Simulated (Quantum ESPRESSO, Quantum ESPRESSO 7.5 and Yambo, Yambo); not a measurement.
**Converging GW for BN (Qingsongite) in Yambo**

Wanted: a converged G0W0 gap of BN (Qingsongite), or an estimate of the limit.

Main program and level: Quantum ESPRESSO 7.5 and Yambo 5.3.0; PBE and many-body steps on it, plane waves.

### 1. Set-up

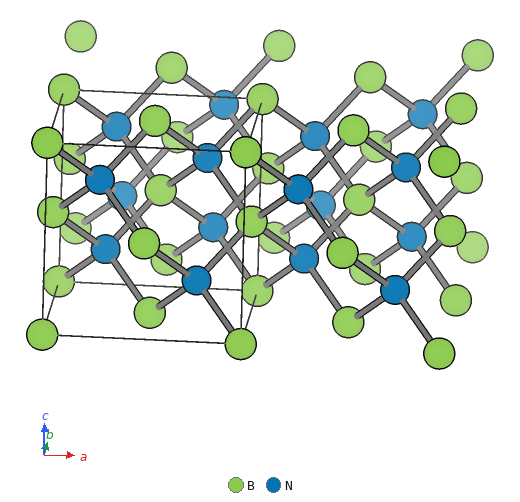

The starting structure, seen slightly off an axis (boron green, nitrogen blue). 2×2×1 cells are drawn. This picture shows the conventional cell, with its axes. Bonds to atoms that aren't drawn are left out. Some periodic images of atoms are drawn too.

Coordinates:

```cif
data_structure
_symmetry_space_group_name_H-M 'P 1'
_symmetry_Int_Tables_number 1
_cell_length_a 2.5562
_cell_length_b 2.5562
_cell_length_c 2.5562
_cell_angle_alpha 60.000
_cell_angle_beta 60.000
_cell_angle_gamma 60.000
_cell_volume 11.81
loop_
_atom_site_label
_atom_site_type_symbol
_atom_site_fract_x
_atom_site_fract_y
_atom_site_fract_z
_atom_site_occupancy
B1 B 0.00000 0.00000 0.00000 1
N2 N 0.25000 0.25000 0.25000 1
```

The cell and positions come from the Crystallography Open Database and are kept as given unless a step says otherwise.

### 2. Empty states on the mesh, 8×8×8 mesh, 79 bands

This step: Quantum ESPRESSO 7.5; DFT, PBE, plane waves, norm-conserving pseudopotentials.

The sums over transitions need many empty states on a uniform mesh; this step solves for them.

The input, pw.in:

```
&control
  calculation = 'nscf'
  prefix = 'x'
  outdir = 'o'
  pseudo_dir = 'pseudo'
/
&system
  ibrav = 0
  nat = 2
  ntyp = 2
  ecutwfc = 72.0
  nbnd = 79
  force_symmorphic = .true.
/
&electrons
  conv_thr = 1e-9
  electron_maxstep = 80
  diago_full_acc = .true.
  diago_thr_init = 5e-6
/
ATOMIC_SPECIES
  B 10.81 B.upf
  N 14.007 N.upf
CELL_PARAMETERS angstrom
  -0.0000000000 1.8075000000 1.8075000000
  1.8075000000 0.0000000000 1.8075000000
  1.8075000000 1.8075000000 -0.0000000000
ATOMIC_POSITIONS crystal
  B 0.0000000000 0.0000000000 0.0000000000
  N 0.2500000000 0.2500000000 0.2500000000
K_POINTS automatic
  8 8 8 0 0 0
```

On the command line:

```console
OMP_NUM_THREADS=1 mpirun -n 4 pw.x -nk 4 -in pw.in > pw.out
```

The program printed:

```text
Program PWSCF v.7.5 starts

     This program is part of the open-source Quantum ESPRESSO suite
     for quantum simulation of materials; please cite
         "P. Giannozzi et al., J. Phys.:Condens. Matter 21 395502 (2009);
         "P. Giannozzi et al., J. Phys.:Condens. Matter 29 465901 (2017);
         "P. Giannozzi et al., J. Chem. Phys. 152 154105 (2020);
     in publications or presentations arising from this work. More details at

     Atomic positions and unit cell read from directory:
     o/x.save/

     Message from routine setup:
[...]
149.7216 149.7216 151.8788 151.8788 158.3925 164.2551 164.2551 164.8873
   167.0923 172.3756 172.3756 181.6263 183.3153 183.3153 189.5091 189.5091
   190.5634 191.9266 192.5663 192.5663 195.0415 195.0415 199.2534

          k = 0.2652 0.2652-0.2652 (   820 PWs)   bands (ev):

     [... further k-points ...]

     highest occupied, lowest unoccupied level (ev):    11.1555   15.6904

     XML data file, pseudopotentials, collected wavefunctions

=------------------------------------------------------------------------------=
   JOB DONE.
=------------------------------------------------------------------------------=
```

Wall time 4.5 s (4 MPI ranks of Arm Neoverse V1, shared host); peak memory 0.19 GiB.

Numbers from this step:

```yaml
gap: 4.535 eV
k_of_the_valence_top: 0, 0, 0
k_of_the_conduction_bottom: 0, -0.5, -0.5
least_direct_gap: 8.878 eV
k_points_computed: 29
lowest_point_of_the_top_converged_band_above_the_valence_top: 178.2516 eV
```

On this mesh the gap is 4.535 eV.

The density comes from a self-consistent run that is not shown.

### 3. Conversion and set-up

This step: Yambo 5.3.0; conversion and set-up on PBE, plane waves, norm-conserving pseudopotentials.

The states are converted to the many-body program's format and the q mesh is built.

On the command line:

```console
(cd o/x.save; p2y > p2y.log; mv SAVE ../..); yambo > setup.log
```

The program printed:

```text
 Yambo, version 5.3.0

 [02] CORE Variables Setup
 =========================

  [02.01] Unit cells
  ==================

  Cell kind             :  FCC
  Atoms in the cell     :  B  N
  number of B  atoms    :  1
  number of N  atoms    :  1

  List of atomic masses
  Mass of B     :  10.81000
  Mass of N     :  14.00700

  List of atomic coordinates    : [cc]
  B1       :  0.000000  0.000000  0.000000  order 1
  N1       :  1.707840  1.707840  1.707840  order 2

  Alat factors          :  3.415680  3.415680  3.415680 [a.u.]
  Direct lattice volume :  79.70059 [a.u.]
[...]
Q [ 1]         [rlu]:  0.000000  0.000000  0.000000
 Q [ 2]         [rlu]: -0.19961E-16 -0.19961E-16  0.12500
 Q [ 3]         [rlu]:  0.53430E-17  0.53430E-17  0.25000
[...]
Q [ 8]         [rlu]: -0.22413E-16  0.12500      0.37500
 Q [ 9]         [rlu]: -0.67428E-16  0.12500      0.50000
 Q [10]         [rlu]:  0.44825E-16  0.12500     -0.37500
     [... 17 further rows ...]
 Q [28]         [rlu]:  0.125000 -0.500000 -0.375000
 Q [29]         [rlu]:  0.250000 -0.500000 -0.250000

  [03.01] X indexes
  =================

   [03.01.01] Sigma indexes
   ========================

 [06] Game Over & Game summary
```

### 4. 13 bands, 74.8 eV

Now the one-shot GW correction: screening in the RPA, then the self-energy of the levels asked for.

This step: G0W0 on PBE, plane waves, norm-conserving pseudopotentials.

The input, gw1.in:

```
HF_and_locXC
gw0
dyson
ppa
em1d
rim_cut
RandQpts= 1000000
RandGvec= 1 RL
EXXRLvcs= 72 Ry
VXCRLvcs= 288 Ry
Chimod= "HARTREE"
% BndsRnXp
 1 | 13 |
%
NGsBlkXp= 5.5 Ry
% LongDrXp
 1 | 1 | 1 |
%
% GbndRnge
 1 | 13 |
%
DysSolver= "n"
ExtendOut
PPAPntXp= 27.21138 eV
% QPkrange
 1 | 1 | 3 | 6 |
 21 | 21 | 3 | 6 |
%
```

On the command line:

```console
OMP_NUM_THREADS=1 mpirun -n 4 yambo -F gw1.in -J gw1 -C gw1 > gw1.log
```

The program printed:

```text
 Yambo, version 5.3.0

 [02] CORE Variables Setup
 =========================

  [... cell, symmetries and grids as in the set-up ...]

  [02.05] Energies & Occupations
  ==============================

  [X] === General ===
  [X] Electronic Temperature                        :  0.000000  0.000000 [eV K]
  [X] Bosonic    Temperature                        :  0.000000  0.000000 [eV K]
  [X] Finite Temperature mode                       : no
  [X] El. density                                   :  0.67737E+24 [cm-3]
  [X] Fermi Level                                   :  11.15554 [eV]

  [X] === Gaps and Widths ===
  [X] Conduction Band Min                           :  4.534823 [eV]
  [X] Valence Band Max                              :  0.000000 [eV]
  [X] Filled Bands                                  :   4
  [X] Empty Bands                                   :    5   79
  [X] Direct Gap                                    :  8.878135 [eV]
  [X] Direct Gap localized at k                     :  1
  [X] Indirect Gap                                  :  4.534823 [eV]
  [X] Indirect Gap between kpts                     :   1  21
  [X] Last valence band width                       :  6.499738 [eV]
  [X] 1st conduction band width                     :  6.083197 [eV]

 [03] Transferred momenta grid and indexing
 ==========================================

 IBZ Q-points                                      :  29
 BZ  Q-points                                      :   512

 K/Q-points units:
 rlu = crystal or reduced units; cc = cartesian coordinates; iku = interal k-units

 Q [ 1]         [rlu]:  0.000000  0.000000  0.000000
 Q [ 2]         [rlu]: -0.19961E-16 -0.19961E-16  0.12500
 Q [ 3]         [rlu]:  0.53430E-17  0.53430E-17  0.25000
 Q [ 4]         [rlu]: -0.70741E-17 -0.70741E-17  0.37500
 Q [ 5]         [rlu]: -0.10686E-16 -0.10686E-16 -0.50000
 Q [ 6]         [rlu]: -0.13995E-17  0.12500      0.12500
 Q [ 7]         [rlu]: -0.48728E-17  0.12500      0.25000
 Q [ 8]         [rlu]: -0.22413E-16  0.12500      0.37500
 Q [ 9]         [rlu]: -0.67428E-16  0.12500      0.50000
 Q [10]         [rlu]:  0.44825E-16  0.12500     -0.37500
     [... 17 further rows ...]
 Q [28]         [rlu]:  0.125000 -0.500000 -0.375000
 Q [29]         [rlu]:  0.250000 -0.500000 -0.250000

 [04] Coloumb potential Random Integration (RIM)
 ===============================================

  [04.01] RIM initialization
  ==========================

  * Diagonal components only detected *

  8 x (sBL volume)        :  0.048629 [a.u.]
  sBZ random points       :  1000000
  Points outside the sBZ  :   7987327
  RL volume               :  3.112276 [a.u.]
  Integrated volume       :  3.117214 [a.u.]

  [04.02] RIM integrals
  =====================

  Gamma point sphere radius             :  0.066209 [a.u.]
  Points outside the sphere             :   799513
  [Int_sBZ(q=0) 1/q^2]*(Vol_sBZ)^(-1/3) =:  7.764325
                                 should be <:  7.795600

  Summary of Coulomb integrals for non-metallic bands |Q|[au] RIM/Bare

  Q [1] 0.100000E-4 0.995988 * Q [2] 0.199133 1.066654
  Q [6] 0.229939 1.065697 * Q [12] 0.325183 1.027401
  Q [7] 0.381311 1.020783 * Q [3] 0.398266 1.018268
  Q [13] 0.459878 1.014976 * Q [11] 0.501141 1.012108
  Q [22] 0.514159 1.011863 * Q [8] 0.563233 1.010068
  Q [14] 0.597399 1.009284 * Q [4] 0.597399 1.009027
[...]
Q [27] 0.829057 1.005405 * Q [24] 0.860353 1.005108
  Q [26] 0.883098 1.005043 * Q [21] 0.919756 1.004671
  Q [28] 0.948063 1.004468 * Q [20] 0.975549 1.004343
  Q [29] 1.028319 1.004012

 [WARNING] [Xp] User bands 1-13 break level degeneracy

 [05] Dipoles
 ============

  [05.01] Setup: observables and procedures
  =========================================

 [06] Dynamic Dielectric Matrix (PPA)
 ====================================

 [WR./gw1//ndb.pp]---------------------------------------------------------------
  Brillouin Zone Q/K grids (IBZ/BZ)                :    29   512    29   512
  RL vectors                                       :  1211 [WF]
  Coulomb cutoff potential                         : none
  Electronic Temperature                           :  0.000000 [K]
  Bosonic    Temperature                           :  0.000000 [K]
  PPA    diel. fun.  energies                      : Perdew, Burke & Ernzerhof(X)+Perdew, Burke & Ernzerhof(C)
  wavefunctions                                    : Perdew, Burke & Ernzerhof(X)+Perdew, Burke & Ernzerhof(C)
  Global Gauge                                     : length
  X matrix size                                    :  27
  X band range                                     :   1  13
  X e/h energy range                               : -1.000000 -1.000000 [eV]
  X Time ordering                                  : R
  X Hxc Kernel                                     : HARTREE
  X Drude frequency                                :  0.000000  0.000000
  X poles                                          :  100.0000 [o/o]
  RL vectors in the sum                            :  1211
  [r,Vnl] included                                 : yes
  Field direction                                  :  0.577350E-5  0.577350E-5  0.577350E-5
  BZ energy Double Grid                            : no
  BZ energy DbGd points                            : 0
  BZ Q point size factor                           : -1.000000
  X Optical Averaged directions                    : none

 [07] Local Exchange-Correlation + Non-Local Fock
 ================================================

 [VXC] Plane waves :   6615
 [EXS] Plane waves :   893

 QP @ state[ 1 ] K range:  1  1
 QP @ state[ 1 ] b range:   3   6
 QP @ state[ 2 ] K range:  21  21
 QP @ state[ 2 ] b range:   3   6

 [xc] Functional : Perdew, Burke & Ernzerhof(X)+Perdew, Burke & Ernzerhof(C)
 [xc] LIBXC used to calculate xc functional
  PP Number of Atomic Species                      :  2
  NLCC RL compoments                               :   6615
  PP Number of Atomic Species                      :  2
  NLCC RL compoments                               :   6615

 [xc] E_xc :  -3.728796 [Ha]
      E_xc :  -7.457591 [Ry]

  Local XC kind (lXC) : Perdew, Burke & Ernzerhof(X)+Perdew, Burke & Ernzerhof(C)
  Non-Local XC kind (nlXC) : Hartree-Fock

  Corrections @ K [1] :  [eV]
 <3|nlXC|3> = -22.01824 -0.98243E-17 <3|lXC|3> = -18.51949 -0.75527E-15
 <4|nlXC|4> = -22.01825  0.13320E-16 <4|lXC|4> = -18.51949  0.94408E-16
 <5|nlXC|5> = -7.186728 -0.45786E-17 <5|lXC|5> = -13.77826  0.94408E-16
 <6|nlXC|6> = -7.186783  0.73712E-18 <6|lXC|6> = -13.77826 -0.18882E-15

  Corrections @ K [21] :  [eV]
 <3|nlXC|3> = -21.61563  0.15629E-16 <3|lXC|3> = -16.49614 -0.94408E-16
 <4|nlXC|4> = -21.61563  0.69161E-17 <4|lXC|4> = -16.49614 -0.18882E-15
 <5|nlXC|5> = -7.432430  0.25398E-17 <5|lXC|5> = -12.56992  0.13313E-15
 <6|nlXC|6> = -6.805022  0.99242E-18 <6|lXC|6> = -12.69598 -0.94408E-16

 [08] Dyson equation: Newton solver
 ==================================

  [08.01] G0W0 (W PPA)
  ====================

  [  GW  ] Bands range     :   1  13
  [GW/PPA] G damping       :  0.100000 [eV]

  QP @ state[ 1 ] K range:  1  1
  QP @ state[ 1 ] b range:   3   6
  QP @ state[ 2 ] K range:  21  21
  QP @ state[ 2 ] b range:   3   6

   Sc/G bands                                       :   1  13
   Sc/G damping                                     :  0.100000 ev
   Sc bands terminator                              : no
   Sx RL components                                 :   893

   QP @ state[ 1 ] K range                          :  1  1
   QP @ state[ 1 ] b range                          :   3   6
   QP @ state[ 2 ] K range                          :  21  21
   QP @ state[ 2 ] b range                          :   3   6
   GF energies kind                                 : Perdew, Burke & Ernzerhof(X)+Perdew, Burke & Ernzerhof(C)
   GF WF`s kind                                     : Perdew, Burke & Ernzerhof(X)+Perdew, Burke & Ernzerhof(C)
   Xs energies kind                                 : Perdew, Burke & Ernzerhof(X)+Perdew, Burke & Ernzerhof(C)
   Xs WF`s kind                                     : Perdew, Burke & Ernzerhof(X)+Perdew, Burke & Ernzerhof(C)

 [11] Game Over & Game summary
```

Numbers from this step:

| Property | Result |
| --- | --- |
| G0W0 gap on the points computed | 5.778 eV |
| starting gap on the mesh | 4.535 eV |
| k of the valence top | 0, 0, 0 |
| k of the conduction bottom | 0, -0.5, -0.5 |
| least direct G0W0 gap on the computed points | 10.94 eV |
| Z at the valence top | 0.8365 |
| Z at the conduction bottom | 0.8614 |

The gap on the mesh goes from 4.53 eV to 5.78 eV, a correction of +1.24 eV.

[end of part 1 of 2]

[Paths, hosts, dates, memory and timing lines, banners, echoed tables and standing remarks are left out of the program output.]

[Logs are printed without paths, hosts, clocks, repeated set-up lines and the standing remarks that a program may print on its own settings, such as how far it seeks lower states.]

[Runs of the session that timed out or met a known fault of the program may be left out.]

[Hosts, paths, dates, database ids (printed as entryN), source tags and the programs' standing remarks are cut or masked in the printed files.]
